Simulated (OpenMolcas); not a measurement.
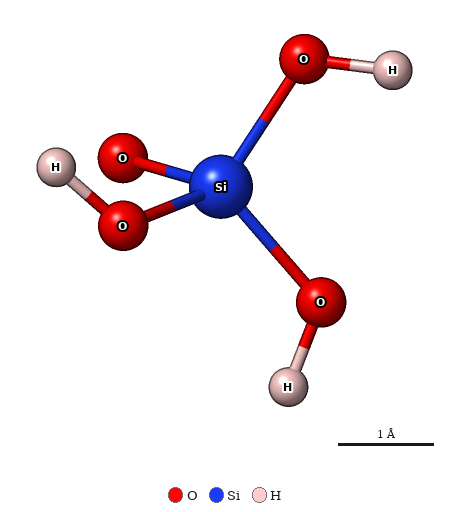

*The input geometry (ball-and-stick view, seen at a tilt).*

# SiH$_{3}$O$_{4}$: single-point calculation (part 1 of 2)

- system: SiH$_{3}$O$_{4}$, multiplicity 4, SMILES [O][Si](O)(O)O
- method: B3LYP/6-31G*, UKS (OpenMolcas 26.06)

The geometry is that of the parent species in another charge or spin state. The geometry comes from this level: PBE0-D4/def2-TZVP.

### The input
```
&GATEWAY
BasLib=$CurrDir
BasisSet
O.6-31Gs....
O1 -1.417600 0.247800 1.193000 angstrom
O3 1.117100 -0.067300 1.049800 angstrom
O4 -0.249900 1.339100 -0.902700 angstrom
O5 -0.266300 -1.263500 -0.849700 angstrom
End of Basis
BasisSet
Si.6-31Gs....
Si2 -0.195800 0.058700 0.091000 angstrom
End of Basis
BasisSet
H.6-31Gs....
H6 1.271400 0.633000 1.686700 angstrom
H7 -0.094000 1.173100 -1.833800 angstrom
H8 -0.165000 -2.120800 -0.434300 angstrom
End of Basis
&SEWARD
GridInput
Grid=UltraFine
End of Grid
&SCF
UHF
Spin=4
KSDFT=B3LYP
Thresholds=1e-10 1e-07 1e-07 1e-05
PrOrbitals=1 1
```

Command:
```bash
export MOLCAS_MEM=1860
pymolcas test.input > test.log
```

### Log
```
--- Start Module: gateway ---

                                              &GATEWAY

                       available to each process: 1.9 GB of memory, 1 thread

 Basis Set     1 Label: O.6-31GS....
 Basis set is read from library:.
 basistype.tbl is not found

 Basis Set     2 Label: SI.6-31GS....
 Basis set is read from library:.
 basistype.tbl is not found

 Basis Set     3 Label: H.6-31GS....
 Basis set is read from library:.
 basistype.tbl is not found

++    Symmetry information:
      ---------------------

                    Character Table for C1

                             E
                    a        1  x, y, xy, Rz, z, xz, Ry, yz, Rx, I
--

++    Basis set information:
      ----------------------

      Basis set label: O.6-31GS.........

      Electronic valence basis set:
      ------------------
      Associated Effective Charge   8.000000 au
      Associated Actual Charge      8.000000 au
      Nuclear Model: Point charge

      Shell  nPrim  nBasis  Cartesian Spherical Contaminant
         s      10       3        X
         p       4       2        X
         d       1       1                 X

      Basis set label: SI.6-31GS.........

      Electronic valence basis set:
      ------------------
      Associated Effective Charge  14.000000 au
      Associated Actual Charge     14.000000 au
      Nuclear Model: Point charge

      Shell  nPrim  nBasis  Cartesian Spherical Contaminant
         s      16       4        X
         p      10       3        X
         d       1       1                 X

      Basis set label: H.6-31GS.........

      Electronic valence basis set:
      ------------------
      Associated Effective Charge   1.000000 au
      Associated Actual Charge      1.000000 au
      Nuclear Model: Point charge

      Shell  nPrim  nBasis  Cartesian Spherical Contaminant
         s       4       2        X
--

++    Molecular structure info:
      -------------------------

                    ************************************************
                    **** Cartesian Coordinates / bohr, angstrom ****
                    ************************************************

     Center  Label                x              y              z                     x              y              z
        1      O1              -2.678876       0.468274       2.254443             -1.417600       0.247800       1.193000
        2      O3               2.111013      -0.127179       1.983834              1.117100      -0.067300       1.049800
        3      O4              -0.472243       2.530532      -1.705856             -0.249900       1.339100      -0.902700
        4      O5              -0.503234      -2.387669      -1.605700             -0.266300      -1.263500      -0.849700
        5      SI2             -0.370008       0.110927       0.171965             -0.195800       0.058700       0.091000
        6      H6               2.402598       1.196197       3.187401              1.271400       0.633000       1.686700
        7      H7              -0.177634       2.216838      -3.465380             -0.094000       1.173100      -1.833800
        8      H8              -0.311805      -4.007731      -0.820708             -0.165000      -2.120800      -0.434300

                    ***************************************
                    *    InterNuclear Distances / bohr    *
                    ***************************************

               1 O1            2 O3            3 O4            4 O5            5 SI2           6 H6
    1 O1       0.000000
    2 O3       4.834338        0.000000
    3 O4       4.980573        5.229766        0.000000
    4 O5       5.271673        4.982857        4.919319        0.000000
    5 SI2      3.129741        3.081401        3.064499        3.069336        0.000000
    6 H6       5.217438        1.812434        5.830019        6.652952        4.237689        0.000000
    7 H7       6.483059        6.358164        1.811387        4.976535        4.207392        7.208245
    8 H8       5.924036        5.366022        6.599857        1.810376        4.236996        7.107305

               7 H7            8 H8
    7 H7       0.000000
    8 H8       6.764433        0.000000

                    *******************************************
                    *    InterNuclear Distances / angstrom    *
                    *******************************************

               1 O1            2 O3            3 O4            4 O5            5 SI2           6 H6
    1 O1       0.000000
    2 O3       2.558222        0.000000
    3 O4       2.635606        2.767473        0.000000
    4 O5       2.789649        2.636814        2.603191        0.000000
    5 SI2      1.656188        1.630607        1.621663        1.624223        0.000000
    6 H6       2.760949        0.959099        3.085113        3.520591        2.242489        0.000000
    7 H7       3.430687        3.364596        0.958545        2.633469        2.226456        3.814439
    8 H8       3.134865        2.839577        3.492494        0.958009        2.242122        3.761024

               7 H7            8 H8
    7 H7       0.000000
    8 H8       3.579584        0.000000
--

            Nuclear Potential Energy            257.36416310 au

--- Stop Module: gateway /rc=_RC_ALL_IS_WELL_ ---

--- Start Module: seward ---

                                              &SEWARD

                       available to each process: 1.9 GB of memory, 1 thread

               SEWARD will generate:
                  Multipole Moment integrals up to order  2
                  Kinetic Energy integrals
                  Nuclear Attraction integrals (point charge)
                  One-Electron Hamiltonian integrals
                  Velocity integrals
                  Orbital angular momentum around ( -0.3486   0.1079   0.1951 )
                  Velocity quadrupole around ( -0.3486   0.1079   0.1951 )
                  Two-Electron Repulsion integrals

                   Integrals are discarded if absolute value <: 1.00E-14
                   Integral cutoff threshold is set to       <: 1.00E-16

            Nuclear Potential Energy            257.36416310 au

      Basis set specifications :
      Symmetry species         a
      Basis functions           80

--- Stop Module: seward /rc=_RC_ALL_IS_WELL_ ---
--- Module seward spent 1 second ---

--- Start Module: scf ---

                                                &SCF

                       available to each process: 1.9 GB of memory, 1 thread

++    Input section:
      --------------

      Header of the integral files:

      Cartesian coordinates in angstrom:
      -----------------------------------------------------
      No.  Label        X            Y            Z
      -----------------------------------------------------
       1   O1        -1.41760000   0.24780000   1.19300000
       2   O3         1.11710000  -0.06730000   1.04980000
       3   O4        -0.24990000   1.33910000  -0.90270000
       4   O5        -0.26630000  -1.26350000  -0.84970000
       5   SI2       -0.19580000   0.05870000   0.09100000
       6   H6         1.27140000   0.63300000   1.68670000
       7   H7        -0.09400000   1.17310000  -1.83380000
       8   H8        -0.16500000  -2.12080000  -0.43430000
      -----------------------------------------------------
      Nuclear repulsion energy =  257.36416310
--

++    Orbital specifications:
      -----------------------

      Symmetry species               1
                                     a
      Frozen orbitals                0
      Start temperature = 0.500
      End temperature   = 0.010
      Temperature Factor= 0.460
      Deleted orbitals               0
      Total number of orbitals      80
      Number of basis functions     80
--

      Molecular charge                           0.000

      Numerical integration parameters
      --------------------------------
      Radial quadrature type:                         MHL
      Size of radial grid:                            99
      Lebedev angular grid:                           41
      Angular grid pruned with the crowding factor:  1.00E+10
                                 and fading factor:  1.00E+01
      Screening threshold for integral computation:   1.00E-11
      Radial quadrature accuracy:                     1.00E-25
      Maximum batch size:                             128
      AO values are stored on disk
      The same grid will be used for all iterations.

      DFT functional specifications
      -----------------------------
      Using Libxc version: 6.2.2
      Please cite the following reference:
      S. Lehtola, C. Steigemann, M. J.T. Oliveira, and M. A.L. Marques.,  SoftwareX 7, 1–5 (2018) doi:10.1016/j.softx.2017.11.002

      * B3LYP

++    Optimization specifications:
      ----------------------------

      SCF Algorithm: Conventional USCF
      D(i)-D(i-1) density differences are used
      Number of density matrices in core                 5
      Maximum number of NDDO SCF iterations            400
      Maximum number of HF SCF iterations              400
      Threshold for SCF energy change             1.00E-10
      Threshold for density matrix                1.00E-07
      Threshold for Fock matrix                   1.00E-07
      Threshold for linear dependence             1.00E-09
      Threshold at which DIIS is turned on        1.50E-01
      Maximum depth in the DIIS procedure                5
      Maximum depth in the BFGS Hessian update          30
      Threshold at which QNR/C2DIIS is turned on  7.50E-02
      Threshold for Norm(delta) (QNR/C2DIIS)      1.00E-05
      All orbitals punched on: UHFORB
--

      Input vectors read from INPORB
      Orbital file label: *Guess orbitals

++ Convergence information
                               UHF B3LYP      iterations: Energy and convergence statistics

Iter     Tot. B3LYP      One-elec.       Two-elec.     Energy      Max Dij or  Max Fij      DNorm      TNorm      AccCon     Time
         Energy          Energy          Energy        Change      Delta Norm                                                in Sec.
   1  -587.149866401 -1364.840372480   520.326342980   0.00E+00    2.59E-01*   6.02E-01*    1.03E+01   1.83E+02   None         2.
   2  -589.002991993 -1368.836433708   522.469278616  -1.85E+00*   9.22E-02*   5.38E-02*    6.97E+00   1.84E+02   EDIIS        1.
   3  -591.166745994 -1372.390913746   523.860004654  -2.16E+00*   2.13E-01*   1.53E-01*    4.43E+00   1.84E+02   EDIIS        1.
   4  -590.302600582 -1373.431188640   525.764424960   8.64E-01*   8.69E-02*   1.64E-01*    3.57E+00   1.84E+02   EDIIS        1.
   5  -591.673085397 -1374.106289424   525.069040928  -1.37E+00*   3.71E-01*   9.33E-02*    3.17E+00   1.84E+02   EDIIS        1.
   6  -591.383314798 -1373.636053985   524.888576089   2.90E-01*   1.68E-01*   5.26E-02*    3.05E+00   1.84E+02   EDIIS        1.
   7  -591.952142763 -1373.428350608   524.112044746  -5.69E-01*   7.73E-01*   6.13E-02*    1.86E+00   1.84E+02   EDIIS        1.
   8  -591.722975798 -1373.903550518   524.816411622   2.29E-01*   3.15E-01*   3.01E-02*    3.81E+00   1.84E+02   EDIIS        1.
   9  -591.942574845 -1374.166057676   524.859319732  -2.20E-01*   5.60E-01*   4.54E-02*    1.41E+00   1.84E+02   EDIIS        1.
  10  -591.875577466 -1373.592656054   524.352915490   6.70E-02*   9.81E-02*   1.83E-02*    1.17E+00   1.84E+02   EDIIS        1.
  11  -591.978788449 -1373.771932837   524.428981289  -1.03E-01*   3.52E-01*   2.63E-02*    3.84E-01   1.84E+02   EDIIS        1.
  12  -591.938116735 -1373.987280465   524.685000632   4.07E-02*   1.70E-01*   1.50E-02*    7.91E-01   1.84E+02   EDIIS        1.
  13  -591.974841714 -1373.844917129   524.505912316  -3.67E-02*   4.16E-02*   6.31E-03*    2.52E-01   1.84E+02   EDIIS        1.
  14  -591.981558986 -1373.790574803   524.444852720  -6.72E-03*   6.11E-02*   6.28E-03*    1.05E-01   1.84E+02   EDIIS        1.

       Fermi aufbau procedure completed!
      nOcc(alpha)=   26
      nOcc(beta) =   23
```

The OpenMolcas run behind this (8 atoms in its input) took 57 s of wall time on one thread of Intel Xeon 6975P-C (Granite Rapids). The host was shared with other jobs, which can slow a run.
